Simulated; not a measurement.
# Charge state +1 of Na_i (void) in Al2O3 (R-3c), part 2 of 2

Aim: the structure, spin and electronic states of Na_i (void) in Al2O3 (R-3c) with charge +1. The model is a cell of 80 host atoms with 1 Na put in.

Plane-wave PAW DFT, PBEsol; relaxation and single points of a defect supercell at fixed charge in a uniform background.

So far: Set-up; Relaxing the atoms, PBEsol.

## Step 3: Single point

Level of this step: plane-wave PAW DFT, PBEsol; single point of a charged defect supercell on the structure relaxed with PBEsol; PAW set soft_1.

Defect states can disperse in a cell of this size, so the energy is taken again at a 2×2×2 shifted mesh, on the relaxed structure. This run also reports how far each state near the gap is spread.

The sampling is now a 2×2×2 shifted mesh.

qp1.point/input.yaml

```yaml
crystal:
  checkpoint: "../qp1.relax.run"
  host: checkpoint
total_charge: 1
basis:
  ecutwfc: 420
  xc_grid: 2
hamiltonian:
  xc: pbesol
  pseudopotentials: { kind: paw, paw: { folder: soft_1 }, xc_functional: pbe }
kpoints:
  mp_grid: { grid: [2, 2, 2], shift: [0.5, 0.5, 0.5] }
scf:
  occupations: { method: fermi_dirac, width: 0.01 }
  max_iter: 100
output:
  forces: true
  eigenvalues: true
  charged_corrections:
    epsilon: [3.29, 3.29, 3.26]
    static_epsilon: [9.66, 9.66, 11.75]
    defect_position: [0.494839, 0.495925, 0.009237]
  eigenstates: { localisation: true }
  populations: true
  band_densities: [{ bands: [v1, v1] }, { bands: [c1, c1] }]
  write_density: true
  write_potential: true
  volumetric_format: npy
checkpoint:
  read: "../qp1.relax.run"
  write: "../qp1.point.run"
  compress: false
  write_wavefunctions: false
  write_every: 100000
```

Run with:

```bash
$ dft run input.yaml --threads 4 --pin off --max-ram 7536MiB --backend cpu --events-out ev --progress --plain --runs-dir out
```

Numbers of over 12 decimals in the logs are rounded to 6 here.

What it wrote:

```text
[...]
crystal.checkpoint: the structure is that of <dir>, a `relax` run, at its step 6: its result, under pbesol at a charge of 1 e; 81 atoms read, 0 with a starting moment; crystal.structure_sha256 for this input is
[...]
Crystal: 81 atoms, lattice volume = 684.717 Å³
Basis set: ecut = 420 eV, 13355 PW (Γ), exchange–correlation on 144×144×144 points (8 copies of the dense FFT grid, shifted against one another)
Bands: 277, of which v1, the nominal top of the filled ones, is band 196 counted from 1 (195 counted from 0)
Symmetry: 1 space group operations
[...]
k-points: 4 of 8 (time reversal used)
[...]
SCF iter   6: F=-45314.518590 eV  HF=-45314.518590 eV  |F-HF|=2.84e-9  |Δ(HF+E_count)|=   5.95e-8  Δρ=1.08e-6  dr2=6.27e-9  ethr=2.55e-11  ⟨swp⟩=6.0  Hψ=6143  notcnv=0
SCF 1 converged in 6 iterations: F = -45314.518590 eV  dr2 = 6.27e-9
[...]
SCF converged after 6 iterations
Free energy (F): -45314.518590 eV
[...]
Internal energy: -45314.518590 eV  (E = F + TS)
E sigma→0 (E₀):  -45314.518590 eV
Fermi energy:    10.826192 eV
[...]
--- Forces (eV/Å), atoms counted from 1 ---
  atom   1  Al    -0.00046796    -0.00221257     0.00373331
  atom   2  Al    -0.00044980    -0.00106973    -0.00332013
  [... 7 atoms left out ...]
  atom  10  O     -0.00956653     0.00043060    -0.00029786
  [... 1 atom left out ...]
  atom  12  Al    -0.00019843    -0.00028492    -0.00756476
  [... 15 atoms left out ...]
  atom  28  O     -0.00424368     0.00897085    -0.00234419
  [... 7 atoms left out ...]
  atom  36  O      0.00652030     0.00901964     0.00092568
  [... 10 atoms left out ...]
  atom  47  O     -0.00607692    -0.00921576    -0.00070792
  [... 11 atoms left out ...]
  atom  59  O      0.00455195    -0.00984470     0.00171135
  [... 3 atoms left out ...]
  atom  63  Al     0.00028010     0.00157728     0.00814727
  [... 11 atoms left out ...]
  atom  75  O      0.00894528    -0.00033438    -0.00068486
  [... 5 atoms left out ...]
  atom  81  Na    -0.00018491     0.00143742    -0.00007721
  max |Σ_I F_I| component: 5.73e-7 eV/Å
[...]
F Makov-Payne    = n/a  (the rows are of the electrons' constant alone; dft place-levels tells what screens the charge)
[...]
--- Band table (eV) ---
[...]
[... further k-points left out ...]
--- Löwdin populations: 81 sites ---
  site symbol       q [e]
     0     Al      1.7549
     1     Al      1.7369
  [... 7 atoms left out ...]
     9      O      6.7927
  [... 1 atom left out ...]
    11     Al      1.8143
  [... 15 atoms left out ...]
    27      O      6.7927
  [... 7 atoms left out ...]
    35      O      6.7927
  [... 10 atoms left out ...]
    46      O      6.7927
  [... 11 atoms left out ...]
    58      O      6.7927
  [... 3 atoms left out ...]
    62     Al      1.8143
  [... 11 atoms left out ...]
    74      O      6.7927
  [... 5 atoms left out ...]
    80     Na      8.1047
  spilling = 0.007734 (of n_electrons = 392.000000)
--- Band densities, each state counted as filled ---
  window                                       electrons  max residual (eV)  cut levels
  bands: [v1, v1]                               2.000000             2.8e-9           1
  bands: [c1, c1]                               2.000000             5.9e-5           0
```

Run time: 81 s. Hardware: 4 threads of Arm Neoverse V1, shared host; peak memory 3.6 GiB; 5.1 min of CPU time.

Under PBEsol at a 2×2×2 shifted mesh the largest force component on this structure is 0.01 eV/Å.

From eigenstates.tsv, first k-point; energies on the run's zero. The participation number counts the atoms that a state is spread over, of 81; bands count from 0.

| spin | band | energy (eV) | occupation | participation | largest share on | share |
| --- | --- | --- | --- | --- | --- | --- |
| both | 190 | 7.407 | 2.00 | 38.7 | O80 | 0.05 |
| both | 191 | 7.439 | 2.00 | 50.2 | O70 | 0.03 |
| both | 192 | 7.465 | 2.00 | 41.0 | O49 | 0.06 |
| both | 193 | 7.465 | 2.00 | 41.0 | O7 | 0.06 |
| both | 194 | 7.633 | 2.00 | 50.9 | O9 | 0.03 |
| both | 195 | 7.633 | 2.00 | 50.9 | O27 | 0.03 |
| both | 196 | 14.012 | 0.00 | 79.8 | O6 | 0.01 |
| both | 197 | 15.490 | 0.00 | 79.3 | Al11 | 0.02 |
| both | 198 | 16.447 | 0.00 | 48.6 | Al12 | 0.06 |
| both | 199 | 16.565 | 0.00 | 61.2 | Al12 | 0.02 |
| both | 200 | 16.697 | 0.00 | 51.8 | O36 | 0.04 |

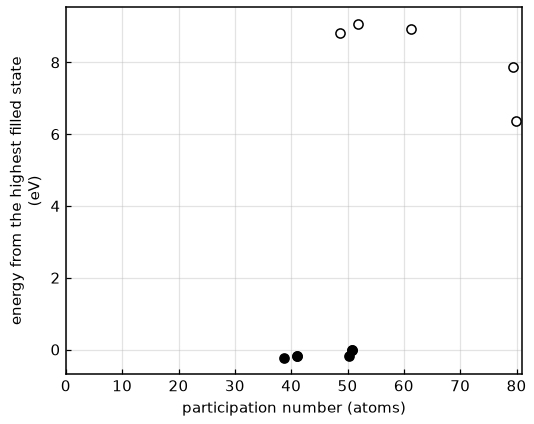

States next to the filling edge at the first k-point: energy against spread. Filled marks are occupied, open marks empty.

Under PBEsol at the first k-point of a 2×2×2 shifted mesh, the highest filled state is spread over 51 of 81 atoms, and the lowest empty one, 6.38 eV above it, is spread over 80 of 81 atoms.

Valence electrons by atom (Löwdin), nearest atoms first, with the excess over far atoms of the same element, which can also hold differences between inequivalent host sites (the log counts sites from 0):

| atom | distance from the centre (Å) | electrons | excess |
| --- | --- | --- | --- |
| Na81 | 0.07 | 8.105 | - |
| O47 | 1.98 | 6.793 | 0.022 |
| O10 | 1.98 | 6.793 | 0.022 |
| O28 | 2.03 | 6.793 | 0.022 |
| O59 | 2.04 | 6.793 | 0.022 |
| O75 | 2.09 | 6.793 | 0.022 |
| O36 | 2.09 | 6.793 | 0.022 |
| Al63 | 2.21 | 1.814 | 0.081 |

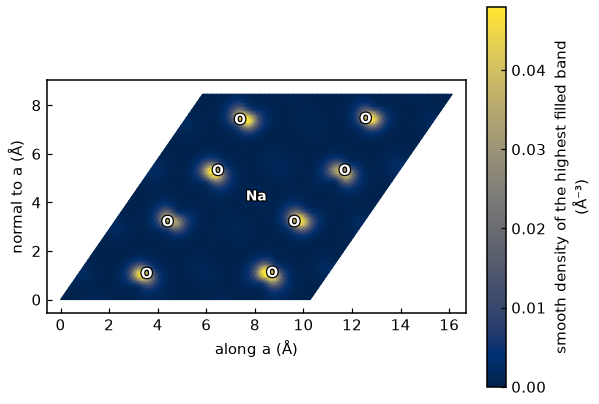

Smooth density of the highest filled band in the ac plane at fractional y = 0.496, through the centre, with atoms of O and Na within 0.45 Å of it.

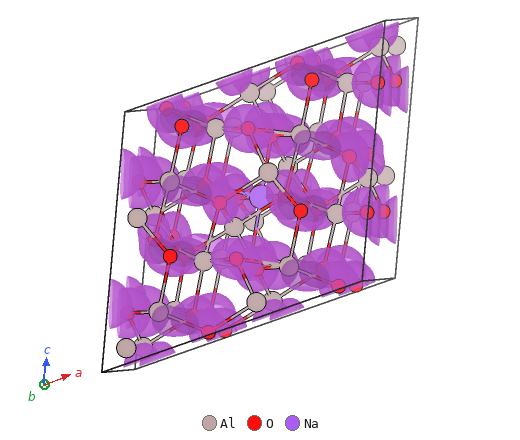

Surface of smooth density of the highest filled band = 0.0062 Å⁻³, which holds about 70 % of the integral of its size. Bonds to atoms that aren't drawn are left out.

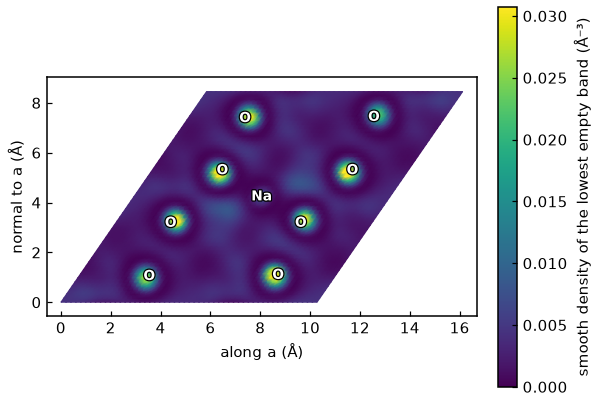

Smooth density of the lowest empty band in the ac plane at fractional y = 0.496, through the centre, with atoms of O and Na within 0.45 Å of it.

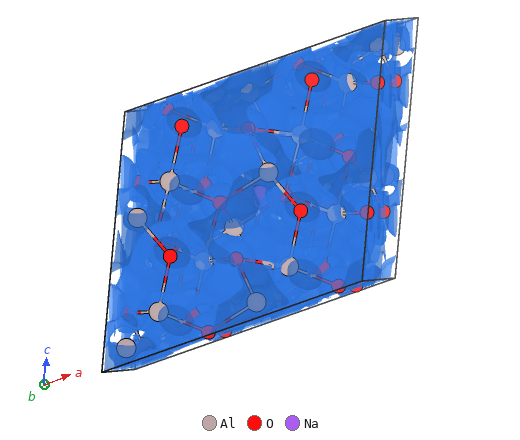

Surface of smooth density of the lowest empty band = 0.0026 Å⁻³, which holds about 70 % of the integral of its size. Bonds to atoms that aren't drawn are left out.

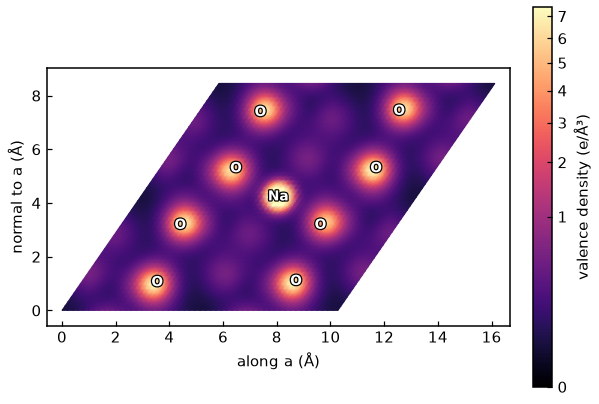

Valence density in the ac plane at fractional y = 0.496, through the centre, with atoms of O and Na within 0.45 Å of it. It is the smooth field of the valence electrons, not physical close to the nuclei. The colour scale is stretched toward low values.

From the caveats of place-levels on the PBEsol run of this state at a 2×2×2 shifted mesh, each cut to its opening words:

- charge +1: it parts from the run at its places by a charge that spreads by about 3.1 Å along one vector (1.4 Å or more is wide), by its potential at epsilon [3.29, 3.29, [...]
- charge +1: its displacements don't fall off away from the defect: farther atoms stand 0.026 Å off the host's places

## Step 4: What came out

| Property | Result |
| --- | --- |
| charge | +1 |
| total moment | none, the run has no spin polarisation |
| energy gained in the first finished relaxation of this state as set up | 4.17 eV, from the start as set up |
| largest displacement from the places given at the start | 0.29 Å |
| neighbours of Na81 | O 2.03, O 2.03, O 2.03, O 2.03, O 2.03, O 2.03 Å |
| highest filled state at the first k-point | spread over 51 of 81 atoms |
| lowest empty state at the first k-point | 6.38 eV above it, spread over 80 of 81 atoms |

In words: At charge +1 the cell relaxes by 4.17 eV from its start (a figure that depends in part on that start) in its first finished relaxation; after the last one (PBEsol) atoms stand up to 0.29 Å from the places given at the start; at the first k-point the highest filled state is spread over 51 of 81 atoms and the lowest empty one lies 6.38 eV above it. place-levels (PBEsol) holds charge +1 at 0 μB, and puts (+1/0) at 6.06 eV (with band filling) above the valence top, with a gap of 6.04 eV. The energy fell by 4.174 eV from the randomly displaced start; against the sites as typed, Al12 ends farthest off, by 0.29 Å, once the mean shift is taken out. Against a neutral run at the same places, place-levels reads the difference in charge as wide (3.12 Å where it is widest against the cell, wide from 1.36 Å); the carrier so read can be that of either run. What this leaves open: PBEsol makes the gap too small and tends to spread out bound carriers.

[Logs are printed without paths, hosts, clocks, repeated set-up lines and the standing remarks that a program may print on its own settings, such as how far it seeks lower states.]

[Hosts, paths, dates, database ids (printed as entryN), source tags and the programs' standing remarks are cut or masked in the printed files.]

[A defect's name tells the site on which it was built; relaxed atoms can leave that site.]

[For some hosts the program warned that the k-mesh of the response run may be too coarse for force constants and the static dielectric constant; such warnings are not shown here.]
